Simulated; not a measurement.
## STM study: Monolayer CaHCl

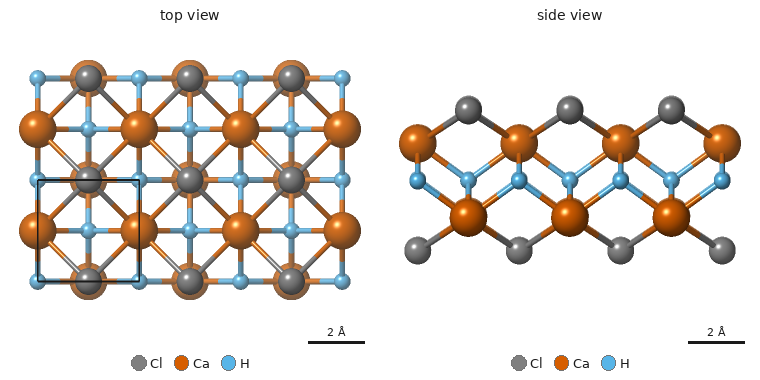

The relaxed structure from above and from the side.

The calculation used an electronic-structure code, DFT PBE+D3(BJ), scalar-relativistic, plane waves, PAW. Cutoff 600 eV, 29 × 29 k-points, Gaussian smearing 0.05 eV, dipole correction. No spin polarisation. The semilocal functional makes this wide gap too small, and with it the biases at which current sets in. The run warns that the functional's potential is rough in the thin density of the vacuum, where the tip is; weak contrasts and barriers may feel it.

The STM signal is simulated in the Tersoff–Hamann approximation. Zero bias is put in the middle of the gap by convention. Bias windows are sharp sums over the levels of the k mesh.

```cif
data_structure
_symmetry_space_group_name_H-M 'P 1'
_symmetry_Int_Tables_number 1
_cell_length_a 3.6676
_cell_length_b 3.6676
_cell_length_c 25.0811
_cell_angle_alpha 90.000
_cell_angle_beta 90.000
_cell_angle_gamma 90.000
_cell_volume 337.37
loop_
_atom_site_label
_atom_site_type_symbol
_atom_site_fract_x
_atom_site_fract_y
_atom_site_fract_z
_atom_site_occupancy
Cl1 Cl 0.00000 0.50000 0.39871 1
Ca1 Ca 0.50000 0.00000 0.44692 1
H1 H 0.00000 0.00000 0.50000 1
H2 H 0.50000 0.50000 0.50000 1
Ca2 Ca 0.00000 0.50000 0.55308 1
Cl2 Cl 0.50000 0.00000 0.60129 1
```

### 1. One image

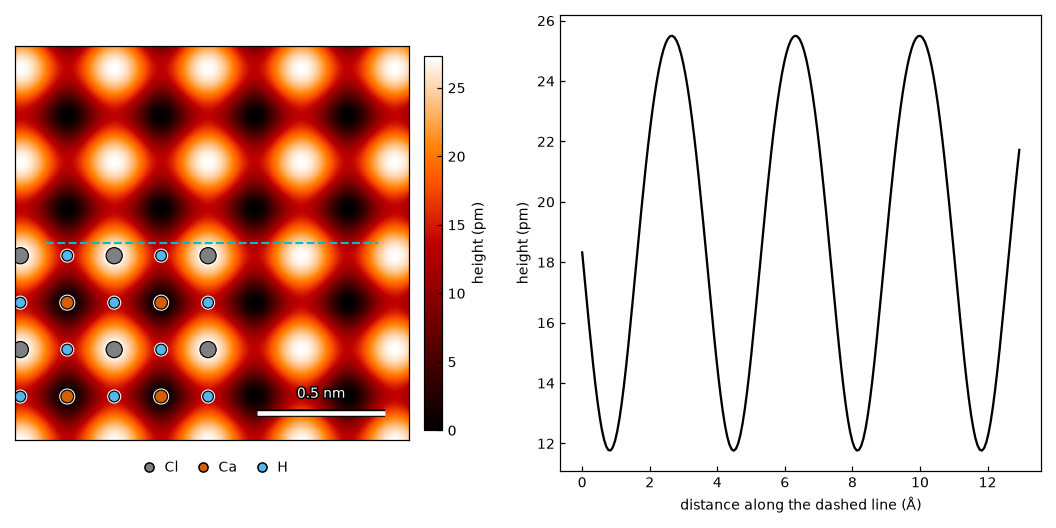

Constant-current image at a set point of 9.8 × 10⁻⁸ e/Å³ of this surface, sample bias −3.95 V. The atoms seen from above are drawn over one corner (deeper ones smaller). The right panel is the profile along the dashed line.

> Assign the bright and dark features to the surface structure.

The brightest spots lie over the top Cl atoms; the darkest points are over the Ca atoms 1.2 Å below the top plane. The corrugation is 27 pm at a mean tip height of 5.0 Å.

### 2. Approach curves

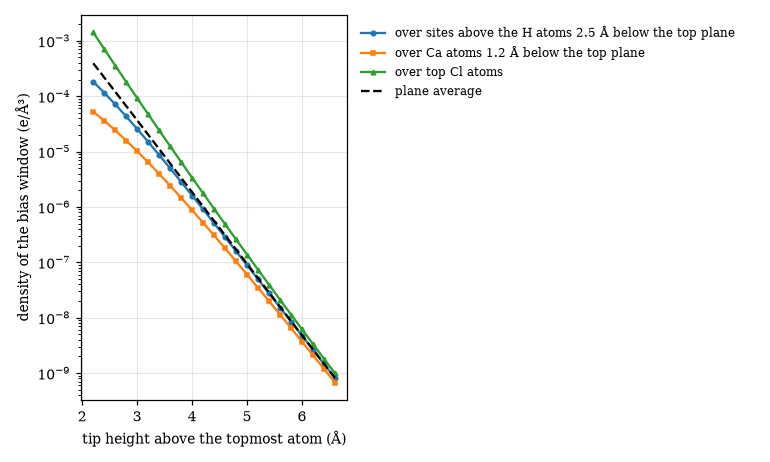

Approach curves over this surface at a sample bias of −3.15 V.

> How fast does the current decay, and what apparent barrier height does that imply?

Near 4 Å the plane average falls as exp(−2.99 z/Å), a factor of 20 per ångström, which gives an apparent barrier of 8.5 eV (0.952 eV Å² times the slope squared). The vacuum level lies 4.53 eV above zero bias. The highest filled states lie 6.50 eV under it. The apparent barrier is above 6.50 eV. At 4 Å the 0.23 eV of states nearest the highest filled state carry under 1 % of the density. The value exceeds even the 7.68 eV between the vacuum level and the deepest states of the window, so their depth alone doesn't explain it. States away from the zone centre decay faster, since their momentum along the surface adds to the barrier, and that may account for the rest.

### 3. Barrier map

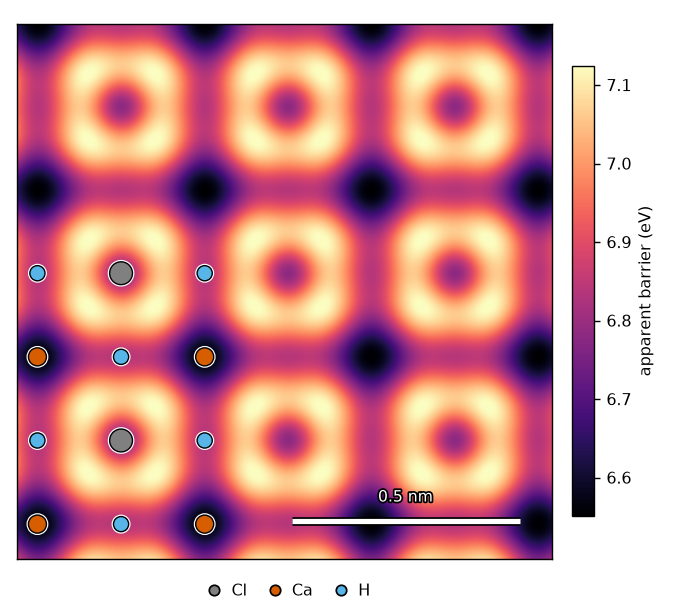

Map of the apparent barrier height, 0.952 eV Å² × (d ln I/dz)², 3.8 Å above this surface at −2.20 V; lighter colours are higher.

> Where is the apparent barrier highest and lowest, and over what range?

It is highest, 7.1 eV, over points 1.0 Å to the side of the top Cl atoms, and lowest, 6.6 eV, over the Ca atoms 1.2 Å below the top plane. The vacuum level lies 4.53 eV above zero bias, 6.50 eV above the highest filled states.

### 4. Bias series

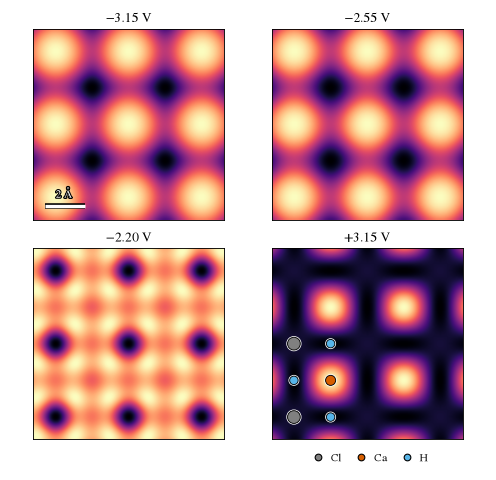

Constant-current images of this surface at 4 sample biases, each on its own colour scale; the last has the atoms seen from above drawn over one corner (deeper ones smaller).

> How do the images change with bias?

```tsv
bias	set point (e/Å³)	corrugation	brightest over
−3.15 V	8.2 × 10⁻⁶	64 pm	top Cl atoms
−2.55 V	2.5 × 10⁻⁷	9 pm	top Cl atoms
−2.20 V	3.3 × 10⁻⁸	5 pm	points 1.4 Å to the side of the top Cl atoms
+3.15 V	2.5 × 10⁻⁴	6 pm	Ca atoms 1.2 Å below the top plane
```

The weakest contrasts here depend on the k mesh and on the tip.

On its k mesh the sheet has a gap of 3.95 eV, inside which this model gives no current; semilocal functionals usually make such gaps too small.

Time and hardware: 3 timed runs behind this (inputs of 6 atoms) took 46 s to 7.9 min of wall time each, on one thread of Arm Neoverse N1. Of these: PBE+D3(BJ) relaxation, 46 s. Launch command: `dft run input.yaml --threads 1 --pin off --max-ram 2211MiB --backend cpu --events-out ev --progress --plain --runs-dir out`. The hosts were shared, so the times are rough. The program was a development build.
